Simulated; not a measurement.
# MoTe₂: from ε₂ to the dielectric constant ε∞

MoTe₂ (space group P6₃/mmc, No. 194); a = 3.518 Å and c = 13.974 Å. The program computed the response with LDA, from independent transitions between the bands, on a mesh of 9 × 9 × 2 k-points, with Gaussian lines of 0.17 eV full width. The field points along the optic axis.

By the Kramers–Kronig relation, ε₂ at all energies fixes ε₁ at zero, which with the ions held still is ε∞.

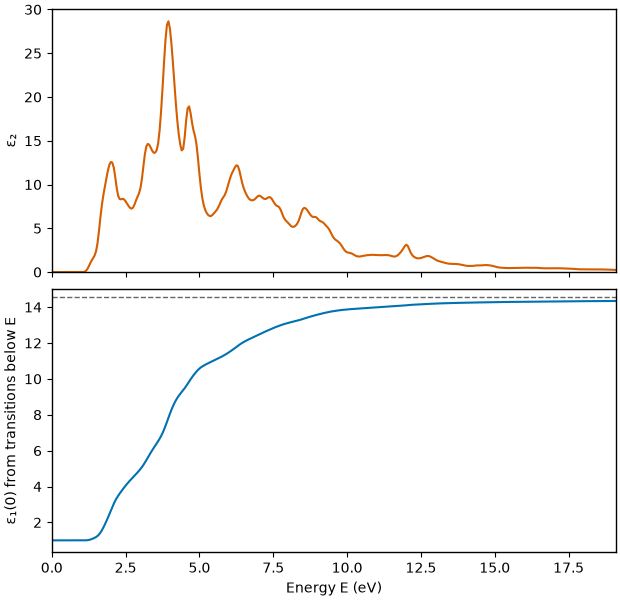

The lower curve adds up the transitions by ε₁(0) = 1 + (2/π) ∫ ε₂(E)/E dE, from zero to the energy on the axis. The dashed line marks where the run's own curve of ε₁ starts, 14.55. Half of what exceeds 1 is reached at 3.9 eV; transitions above 8 eV add 1.43. The integral ends at 14.34, so a small part comes from transitions beyond the plot. Weighted with E instead of 1/E, the same integral counts electrons: up to 19 eV it comes to 18.9 electrons for each MoTe₂.

Without local fields ε∞ as a rule comes out larger than with them. Two errors of the gap work against each other: LDA as a rule makes it too small, and leaving out spin–orbit coupling, which is sizeable for Te, as a rule makes it too large.

Cost of the run (SCF and optical response, LDA, Te2Mo, 6 atoms, k-mesh 7×7×2, cutoff 420 eV, dense mesh 9×9×2): 3.3 min of wall time on 4 threads of Arm Neoverse V1, shared host.
